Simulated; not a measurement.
# Be3N2 (P6_3/mmc): V_Be (site 1), q = +1, part 2 of 2

One charge state (+1) of a vacancy in Be3N2 (P6_3/mmc), run in a cell of 120 host atoms with 1 Be taken out.

Plane-wave PAW DFT, PBEsol and r2SCAN; relaxation and single points of a defect supercell at fixed charge in a uniform background.

So far: The starting structure; Geometry, PBEsol.

**2. Geometry, PBEsol (continued)**

Level of this step: plane-wave PAW DFT, PBEsol; relaxation of all atoms of a defect supercell at fixed charge in a uniform background.

Relaxation path:

```
step  energy less that of the first step (eV)  largest force component (eV/Å)
   1                                   0.0000                          2.2326
   2                                  -2.2978                          1.2747
   3                                  -3.6591                          0.3117
   4                                  -3.7569                          0.2443
   5                                  -3.7920                          0.2675
   6                                  -3.7998                          1.0308
   7                                  -3.8781                          0.4051
   8                                  -3.8782                          0.2614
   9                                  -3.9068                          0.1007
  10                                  -3.9071                          0.1126
  11                                  -3.9090                          0.1278
  12                                  -3.9101                          0.0110
  13                                  -3.9101                          0.0108
```

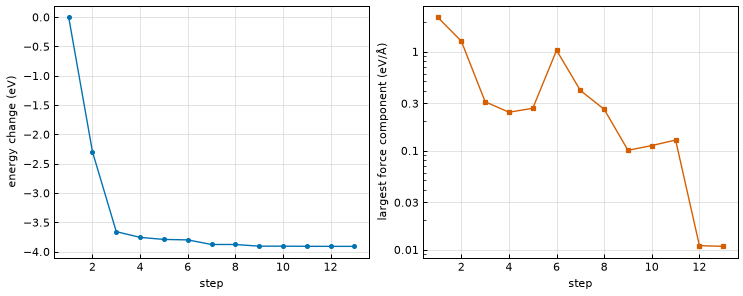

Energy and largest force along the relaxation.

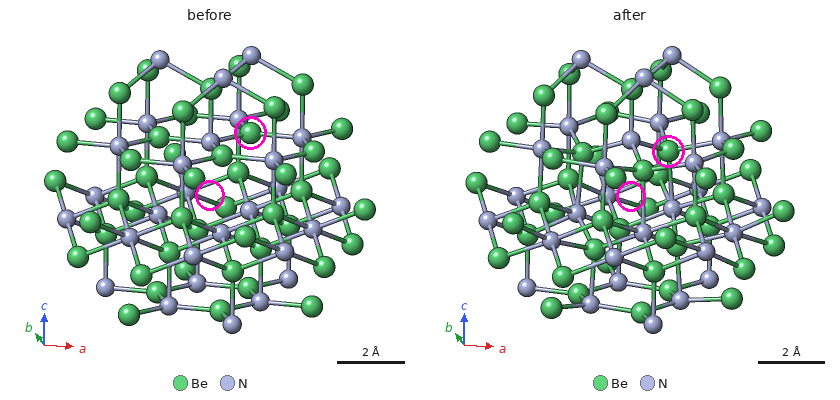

Before and after: the atoms that start within 5 Å of the centre. Be106, which moves most, is ringed if it is among them. A ring with no atom in it marks the empty centre.

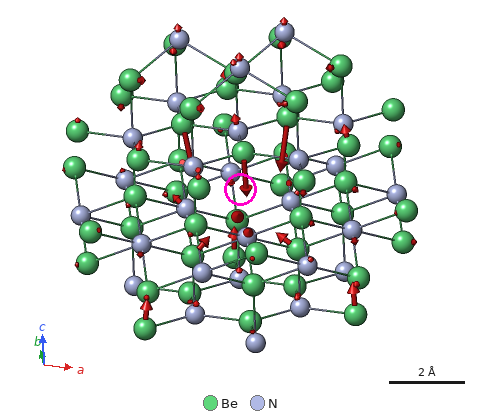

Displacements in the relaxation from the typed sites near the centre, exaggerated, the mean shift taken out; the longest in the cell stands for 0.50 Å. A ring marks the centre wherever it is empty.

The atoms that moved most (Å, from the sites as typed, ahead of the random displacement, the mean shift of all atoms taken out):

```
 atom      dx      dy      dz  length
Be106   0.000  -0.105  -0.490   0.501
Be105  -0.053   0.052  -0.433   0.439
 Be48   0.053   0.052  -0.431   0.437
Be104  -0.020  -0.002   0.261   0.262
 Be73   0.020  -0.001   0.260   0.261
 Be14   0.000   0.030   0.232   0.234
 Be99   0.137  -0.085   0.107   0.194
Be100  -0.137  -0.086   0.107   0.194
```

The largest force component ends at 0.0108 eV/Å, within the tolerance of 0.02 eV/Å. The energy fell by 3.91 eV, counted from the randomly displaced start.

Neighbours of the ideal centre at the end:

```
 atom  distance (Å)
 N117         1.792
 N112         1.857
 N111         1.857
  N54         1.861
Be106         1.937
Be105         1.992
 Be48         1.997
Be100         2.043
 Be99         2.045
 Be42         2.045
```

**3. Single point**

Defect states can disperse in a cell of this size, so the energy is taken again at a 2×2×2 shifted mesh, on the relaxed structure. This run also reports how far each state near the gap is spread, and the spin density at the nuclei.

The sampling is now a 2×2×2 shifted mesh.

Input file qp1_M1.point/input.yaml:

```yaml
crystal:
  checkpoint: "../qp1_M1.relax.run"
  host: checkpoint
total_charge: 1
basis:
  ecutwfc: 420
  xc_grid: 2
hamiltonian:
  xc: pbesol
kpoints:
  mp_grid: { grid: [2, 2, 2], shift: [0.5, 0.5, 0.5] }
magnetization:
  spin_polarized: true
  initial_magnetization: 1
  spin_locking: { lock_magnetization: hard }
scf:
  occupations: { method: fermi_dirac, width: 0.01 }
  max_iter: 60
output:
  forces: true
  eigenvalues: true
  charged_corrections:
    epsilon: [4.54, 4.54, 5.47]
    static_epsilon: [11.71, 11.71, 32.82]
    defect_position: [0.5, 0.666667, 0.578247]
  eigenstates: { localisation: true }
  populations: true
  efg: {}
checkpoint:
  read: "../qp1_M1.relax.run"
  write: "../qp1_M1.point.run"
  compress: false
  write_wavefunctions: false
  write_every: 100000
```

The run is started by

```bash
dft run input.yaml --threads 4 --pin off --max-ram 7536MiB --backend cpu --events-out ev --progress --plain --runs-dir out
```

Numbers of over 12 decimals in the logs are rounded to 6 here.

Log:

```text
[...]
crystal.checkpoint: the structure is that of <dir>, a `relax` run, at its step 13: its result, under pbesol at a charge of 1 e; 119 atoms read, 0 with a starting moment; crystal.structure_sha256 for this input is
[...]
Crystal: 119 atoms, lattice volume = 812.349 Å³
Basis set: ecut = 420 eV, 15933 PW (Γ), exchange–correlation on 144×144×144 points (8 copies of the dense FFT grid, shifted against one another)
Bands: 310, of which v1, the nominal top of the filled ones, is band 191 counted from 1 (190 counted from 0)
Symmetry: 1 space group operations
[...]
k-points: 4 of 8 (time reversal used)
[...]
Starting moments: Σ|m| = 1 μB on 119 of 119 sites; this step starts from the density that it was given
[...]
SCF iter   1: F=—  HF=-24718.995220 eV  |F-HF|=—  |Δ(HF+E_count)|=         —  Δρ=1.99e-3 (↑1.99e-3 ↓1.87e-3)  dr2=7.53e-2  dr2_m=9.12e-3  M=1.000 μB ∫|m|=1.142 μB  β_m=0.30  ethr=1.97e-5  ⟨swp⟩=12.1  Hψ=25715  notcnv=0  defer=76
[...]
spin=Collinear: Kerker preconditioning applied to the charge; magnetization (m = ρ↑ − ρ↓) channel mixes plain (no charge-response kernel on spin).
SCF iter   2: F=—  HF=-24718.990025 eV  |F-HF|=—  |Δ(HF+E_count)|=   5.20e-3  Δρ=1.46e-3 (↑1.46e-3 ↓1.01e-3)  dr2=1.85e-2  dr2_m=4.33e-3  M=1.000 μB ∫|m|=1.157 μB  β_m=0.46  ethr=1.97e-5  ⟨swp⟩=2.0  Hψ=2866  notcnv=0  defer=72
[...]
SCF iter  13: F=-24718.987711 eV  HF=-24718.987711 eV  |F-HF|=2.87e-9  |Δ(HF+E_count)|=  9.53e-10  Δρ=2.95e-7 (↑2.95e-7 ↓2.09e-7)  dr2=3.37e-9  dr2_m=6.17e-11  M=1.000 μB ∫|m|=1.170 μB  ethr=4.72e-12  ⟨swp⟩=2.0  Hψ=3834  notcnv=0
SCF 1 converged in 13 iterations: F = -24718.987711 eV  dr2 = 3.37e-9
[...]
SCF converged after 13 iterations
Stability checked in part: among states of this total moment the steps that led to this state did not find it unstable. No probe was made; neither looks for a lower state of another moment (fixed_total_moment; see scf.lower_state_search)
Magnetization: 1.0000 μB (191.0000 up, 190.0000 down)
Absolute magnetization: 1.1717 μB (∫|ρ↑−ρ↓|, with the PAW one-centre terms)
[...]
Per-site moments (μB) at R_I (Å): [(0.000218132, 0.689150), (0.000218994, 0.689095), (0.000119854, 0.689278), [... 116 left out ...]
Free energy (F): -24718.987711 eV
[...]
Internal energy: -24718.981854 eV  (E = F + TS)
E sigma→0 (E₀):  -24718.984783 eV
Entropy (-TS):   -0.005857 eV (-0.049 meV/atom)
Fermi energy:    7.601604 (↑ 7.625849, ↓ 7.522057) eV
[...]
--- Forces (eV/Å), atoms counted from 1 ---
  atom   1  Be     0.00042571     0.01690626    -0.00298381
  atom   2  Be     0.00027761     0.01615445    -0.00383233
  [... 39 atoms left out ...]
  atom  42  Be     0.00034562     0.05984213     0.03585515
  [... 5 atoms left out ...]
  atom  48  Be     0.11416646     0.09272788     0.05637187
  [... 5 atoms left out ...]
  atom  54  N      0.01225847    -0.02815215    -0.02209425
  [... 44 atoms left out ...]
  atom  99  Be     0.02281945     0.04275072    -0.00132299
  atom 100  Be    -0.02271729     0.04339224     0.00032661
  [... 4 atoms left out ...]
  atom 105  Be    -0.11123984     0.09371009     0.06165814
  atom 106  Be    -0.00087167    -0.00056747     0.13060994
  [... 4 atoms left out ...]
  atom 111  N     -0.01228335    -0.03014400    -0.02503735
  atom 112  N     -0.00166616    -0.00051315    -0.03527066
  [... 4 atoms left out ...]
  atom 117  N     -0.00244394     0.05690877    -0.10697039
  [... 2 atoms left out ...]
  max |Σ_I F_I| component: 1.17e-5 eV/Å
--- PAW observables at the nuclei: V_zz in 10²¹ V/m², potentials from the cell's mean, atoms counted from 1 ---
  [... 82 lines on atoms farther from the defect left out ...]
  atom  42  Be V_zz =    +0.378896   η = 0.5760   by run symmetry: allowed
            electrostatic potential = -243.582217 V   contact ρ = 235.609771 e/Å³   contact ρ_s (e/Å³): all electrons -0.001415, valence -0.000867
  [... 10 lines on atoms farther from the defect left out ...]
  atom  48  Be V_zz =    +0.482656   η = 0.4665   by run symmetry: allowed
[...]
atom  54  N  V_zz =    -1.233563   η = 0.6463   by run symmetry: allowed
[...]
atom  99  Be V_zz =    +0.415476   η = 0.4720   by run symmetry: allowed
[...]
atom 100  Be V_zz =    +0.416236   η = 0.4768   by run symmetry: allowed
[...]
atom 105  Be V_zz =    +0.474647   η = 0.4785   by run symmetry: allowed
[...]
atom 106  Be V_zz =    +0.275807   η = 0.4884   by run symmetry: allowed
[...]
atom 111  N  V_zz =    -1.242586   η = 0.6497   by run symmetry: allowed
[...]
atom 112  N  V_zz =    -1.401133   η = 0.6181   by run symmetry: allowed
[...]
atom 117  N  V_zz =    +3.652671   η = 0.8279   by run symmetry: allowed
[...]
F Makov-Payne    = n/a  (the rows are of the electrons' constant alone; dft place-levels tells what screens the charge)
[...]
--- Band table (eV; the first three rows and the last of 8) ---
[...]
[... further k-points left out ...]
--- Löwdin populations: 119 sites ---
  site symbol       q [e]    m [muB]
     0     Be      0.5196    -0.0000
     1     Be      0.5196    -0.0000
  [... 39 atoms left out ...]
    41     Be      0.5206    -0.0002
  [... 5 atoms left out ...]
    47     Be      0.5067    -0.0037
  [... 5 atoms left out ...]
    53      N      6.7698     0.0121
  [... 44 atoms left out ...]
    98     Be      0.5203    -0.0002
    99     Be      0.5202    -0.0002
  [... 4 atoms left out ...]
   104     Be      0.5066    -0.0037
   105     Be      0.5078    -0.0031
  [... 4 atoms left out ...]
   110      N      6.7700     0.0121
   111      N      6.7683     0.0188
  [... 4 atoms left out ...]
   116      N      6.5926     0.3626
  [... 2 atoms left out ...]
  spilling = 0.048205 (of n_electrons = 381.000000)
```

Wall time 5.5 min (4 threads of Arm Neoverse V1, shared host); peak memory 5.1 GiB; 22 min of CPU time.

Under PBEsol at a 2×2×2 shifted mesh the largest force component on this structure is 0.21 eV/Å, so it isn't at rest in these settings.

States next to the filling edge at the first k-point, on the run's own zero (eigenstates.tsv). The participation number counts the atoms that a state is spread over, of 119; bands count from 0.

```
spin  band  energy (eV)  occupation  participation  largest share on  share
down   184        7.098        1.00           51.3               N87   0.05
down   185        7.098        1.00           63.1               N50   0.03
down   186        7.159        1.00           45.3              N117   0.08
down   187        7.264        1.00           56.0              N114   0.04
down   188        7.321        1.00           41.0              N117   0.09
down   189        7.373        1.00           42.0              N117   0.09
down   190        7.590        0.00           11.1              N117   0.27
down   191        7.712        0.00           38.9              N117   0.10
down   192       12.199        0.00          105.8              Be99   0.02
down   193       12.295        0.00           85.5              Be46   0.03
down   194       12.317        0.00           75.9              Be16   0.03
  up   185        7.075        1.00           62.8               N50   0.03
  up   186        7.107        1.00           57.5              N117   0.05
  up   187        7.237        1.00           54.3              N114   0.04
  up   188        7.285        1.00           50.0              N117   0.07
  up   189        7.304        1.00           46.1              N117   0.07
  up   190        7.366        1.00           34.8              N117   0.11
  up   191        7.636        0.26           58.5              N117   0.05
  up   192       12.196        0.00          105.9              Be99   0.02
  up   193       12.291        0.00           85.8              Be46   0.03
  up   194       12.313        0.00           75.9              Be16   0.03
  up   195       12.822        0.00           87.1              Be17   0.03
```

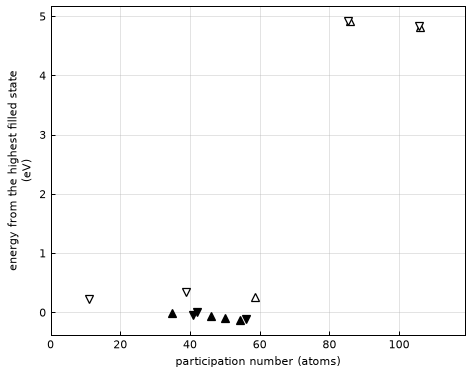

States next to the filling edge at the first k-point: energy against spread. Filled marks are occupied, open marks empty; triangles up and down are the spins.

Löwdin populations of the atoms near the centre, and their excess over far atoms of the same element, which can also hold differences between inequivalent host sites (the log counts sites from 0):

```
 atom  distance from the centre (Å)  electrons  excess
 N117                          1.79      6.593  -0.210
 N112                          1.86      6.768  -0.034
 N111                          1.86      6.770  -0.033
  N54                          1.86      6.770  -0.033
Be106                          1.94      0.508  -0.010
Be105                          1.99      0.507  -0.012
 Be48                          2.00      0.507  -0.012
Be100                          2.04      0.520   0.002
```

The largest moments in the atoms' spheres: N117 0.21, N30 0.05, N59 0.05, N119 0.04, N89 0.04, N118 0.03 μB.

Contact couplings A = (2/3) μ0 ge μB gN μN ρs / (2S h), for each element's most abundant magnetic isotope:

```
 atom  isotope  distance from the centre (Å)  contact spin density (e/Å³)  A (MHz)
 N117      14N                          1.79                       0.0882      4.2
 Be96      9Be                          3.40                      -0.0229      2.1
  N30      14N                          3.24                       0.0426      2.0
  N59      14N                          3.25                       0.0421      2.0
 N119      14N                          3.25                       0.0384      1.8
  N89      14N                          3.25                       0.0384      1.8
Be105      9Be                          1.99                      -0.0164      1.5
 Be48      9Be                          2.00                      -0.0162      1.5
 N118      14N                          3.27                       0.0250      1.2
  N60      14N                          3.27                       0.0247      1.2
```

**4. Single point, r2SCAN**

r2SCAN on the same structure is run to see how far the result rests on the functional, though not on the errors that semilocal functionals share; the sampling changes too, to one point at (¼, ¼, ¼), so differences hold both changes.

The sampling is now one point at (¼, ¼, ¼).

Input file qp1_M1.r2scan/input.yaml:

```yaml
crystal:
  checkpoint: "../qp1_M1.relax.run"
  host: checkpoint
total_charge: 1
basis:
  ecutwfc: 500
  xc_grid: 2
hamiltonian:
  xc: r2scan
kpoints:
  mp_grid: { grid: [1, 1, 1], shift: [0.25, 0.25, 0.25] }
magnetization:
  spin_polarized: true
  initial_magnetization: 1
  spin_locking: { lock_magnetization: hard }
scf:
  occupations: { method: fermi_dirac, width: 0.01 }
  max_iter: 60
output:
  forces: true
  eigenvalues: true
  charged_corrections:
    epsilon: [4.54, 4.54, 5.47]
    static_epsilon: [11.71, 11.71, 32.82]
    defect_position: [0.5, 0.666667, 0.578247]
checkpoint:
  write: "../qp1_M1.r2scan.run"
  compress: false
  write_wavefunctions: false
  write_every: 100000
```

Log:

```text
[...]
Warning: This run holds its total moment fixed (magnetization.spin_locking.lock_magnetization: hard) and mixes its density by anderson or broyden (scf.mixing.algorithm, typed or taken by auto). [...]
[...]
Crystal: 119 atoms, lattice volume = 812.349 Å³
Basis set: ecut = 500 eV, 20549 PW (Γ), exchange–correlation on 144×144×144 points (8 copies of the dense FFT grid, shifted against one another)
Bands: 310, of which v1, the nominal top of the filled ones, is band 191 counted from 1 (190 counted from 0)
Symmetry: 1 space group operations
[...]
k-points: 1
[...]
Starting moments: Σ|m| = 1 μB on 1 of 119 sites
[...]
--- Forces (eV/Å), atoms counted from 1 ---
  atom   1  Be    -0.00752574    -0.01246098     0.00327763
  atom   2  Be     0.00796505    -0.01355802     0.00244992
  [... 39 atoms left out ...]
  atom  42  Be    -0.00001190    -0.03847022     0.01349108
  [... 5 atoms left out ...]
  atom  48  Be    -0.21397032     0.03216479     0.02564635
  [... 5 atoms left out ...]
  atom  54  N     -0.00399545    -0.00804573    -0.02678885
  [... 44 atoms left out ...]
  atom  99  Be    -0.02863209     0.00078924     0.02127016
  atom 100  Be     0.02891498     0.00145001     0.02298045
  [... 4 atoms left out ...]
  atom 105  Be     0.21726121     0.03347576     0.03054939
  atom 106  Be    -0.00022874     0.29580648    -0.14536379
  [... 4 atoms left out ...]
  atom 111  N      0.00380535    -0.00991414    -0.03006351
  atom 112  N     -0.00194460    -0.00152655     0.00227217
  [... 4 atoms left out ...]
  atom 117  N     -0.00341875    -0.25936735     0.11164270
  [... 2 atoms left out ...]
  max |Σ_I F_I| component: 6.46e-3 eV/Å
[...]
--- Band table (eV) ---
[...]
[key lines of the parts left out:]
SCF converged after 15 iterations
Magnetization: 1.0000 μB (191.0000 up, 190.0000 down)
Free energy (F): -25242.501036 eV
Fermi energy:    7.349115 (↑ 7.326843, ↓ 7.379069) eV
```

The job ended after 1.8 min (4 threads; peak memory 3.5 GiB).

Under r2SCAN at one point at (¼, ¼, ¼) the largest force component on this structure is 0.30 eV/Å, so it isn't at rest in these settings. Filled and empty levels lie 0.29 eV apart, against 0.24 eV under PBEsol at the same k-points.

The largest moments in the atoms' spheres: N117 0.31, N30 0.07, N59 0.07, N119 0.04, N89 0.04, N118 0.03 μB.

From the caveats of place-levels on the PBEsol run of this state at a 2×2×2 shifted mesh, each cut to its opening words:

- charge +1 (1 μB): it parts from the run at its places by a charge that spreads by about 3.3 Å along one vector (1.7 Å or more is wide), by its potential at epsilon [4.54, 4.54, [...]
- charge +1 (1 μB): a band-filling correction moves a carrier to the host's band edge, which changes its energy by -0.223 eV
- charge +1 (1 μB): the host's ions (past the first shell or, of a walk that freed a part, those that it held) aren't shown at rest: they stand up to 0.498 Å off their sites, 3.66 [...]
- charge +1 (1 μB): its sublattices stand up to 0.0358 Å off the host's, which by the two runs' forces adds about +0.02 eV to its energy against the host's, and moves the band [...]
- charge +1 (1 μB): its displacements don't fall off away from the defect: farther atoms stand 0.041 Å off the host's places
- charge +1 (1 μB): its moments are held at its close (magnetization.spin_locking), by a field of 0.019 eV a Bohr magneton, and its energy and levels are of the state that this [...]

**5. What came out**

| Property | Result |
| --- | --- |
| charge | +1 |
| total moment | 1.00 μB, locked in the input |
| energy gained in the first finished relaxation of this state as set up | 3.91 eV, from the randomly displaced start |
| largest displacement from the ideal sites (PBEsol) | 0.50 Å |
| atoms nearest to the centre (PBEsol) | N 1.79, N 1.86, N 1.86, N 1.86, Be 1.94, Be 1.99, Be 2.00, Be 2.04, Be 2.05, Be 2.05 Å |
| states at the filling edge | filled in part |
| largest moment in an atom's sphere | 0.21 μB on N117 |
| largest moment in an atom's sphere | 0.31 μB on N117 |

In words: At charge +1 the cell relaxes by 3.91 eV from its start (a figure that depends in part on that start) in its first finished relaxation; after the last one (PBEsol) atoms stand up to 0.50 Å from the ideal sites. place-levels (PBEsol) holds charge +1 at 1 μB (lowest) and 3 μB (0.18 eV over the lowest), and puts (+1/0) at -0.01 eV (with band filling) (no change of the lowest state) above the valence top, with a gap of 3.25 eV. The energy fell by 3.910 eV from the randomly displaced start; against the sites as typed, Be106 ends farthest off, by 0.50 Å, once the mean shift is taken out. Under PBEsol at a 2×2×2 shifted mesh the largest force component on this structure is 0.21 eV/Å, so it isn't at rest in these settings. Against a neutral run at the same places, place-levels reads the difference in charge as wide (3.31 Å where it is widest against the cell, wide from 1.68 Å); the carrier so read can be that of either run. Under PBEsol at a 2×2×2 shifted mesh, some levels at the filling edge are filled in part, under a smearing of 0.01 eV. Under PBEsol at a 2×2×2 shifted mesh, the place-levels run that reads this state adds a band-filling term of -0.22 eV, which it does where it finds carriers beyond a band edge of the host. Under r2SCAN at one point at (¼, ¼, ¼), the place-levels run that reads this state adds a band-filling term of -0.22 eV, which it does where it finds carriers beyond a band edge of the host. Limits: PBEsol makes the gap too small and tends to spread out bound carriers; force components of up to 0.21 eV/Å remain in a run at the final settings.

[Logs are printed without paths, hosts, clocks, repeated set-up lines and the standing remarks that a program may print on its own settings, such as how far it seeks lower states.]

[Hosts, paths, dates, database ids (printed as entryN), source tags and the programs' standing remarks are cut or masked in the printed files.]

[A defect's name tells the site on which it was built; relaxed atoms can leave that site.]

[For some hosts the program warned that the k-mesh of the response run may be too coarse for force constants and the static dielectric constant; such warnings are not shown here.]
